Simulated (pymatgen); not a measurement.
# P₄N₆O seen with X-rays and with neutrons

P₄N₆O, orthorhombic, space group Pnnm (No. 58), a = 6.103 Å, b = 6.840 Å and c = 6.823 Å (computed by DFT). Both patterns were computed from this one structure by kinematic theory, for Cu Kα₁ radiation (1.5406 Å) and neutrons of 2.41 Å (nuclear scattering alone). The axis d doesn’t depend on the wavelength, so lines of the same planes stand at the same place.

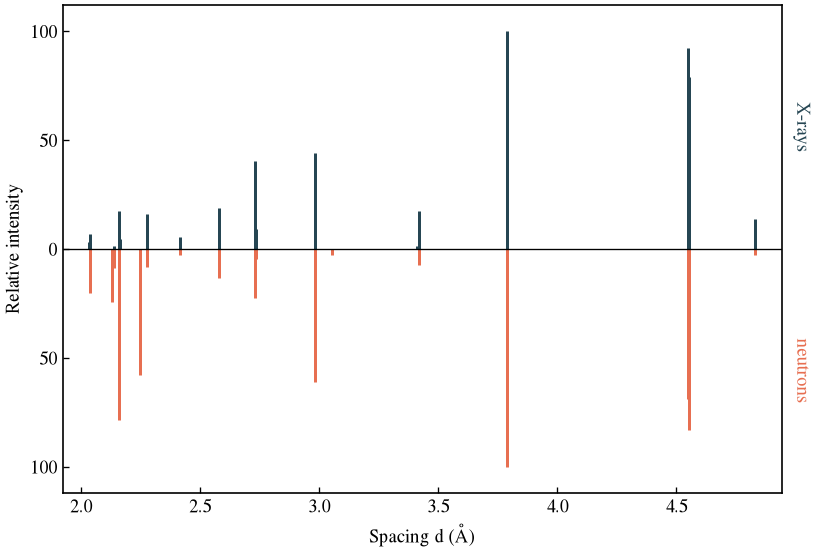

(111), at d = 3.788 Å, is the strongest line with both in the range shown. (212) goes from 17 % with X-rays to 79 % with neutrons. X-rays scatter from electrons, so P with 15 of them outweighs N with 7, and the atoms' scattering falls off towards small d. Neutrons scatter from nuclei, without such a fall-off, and with scattering lengths that have nothing to do with the number of electrons: 5.1 fm for P, 5.8 fm for O and 9.4 fm for N. The X-ray pattern was computed with the atoms at rest, the neutron pattern with B factors of 0.9 to 1.3 Å². Both patterns are scaled to their strongest line in the range shown; lines under about 2 % are missing. The structure is taken as given: this run doesn't tell whether it is the form that the compound takes at room conditions.

Measured cost of the runs behind these results (pymatgen, P4N6O), all on 1 thread of Arm Neoverse V2, shared host:

| run | wall time |
| --- | --- |
| X-ray powder pattern | 1.2 s |
| neutron powder pattern | 1.5 s |
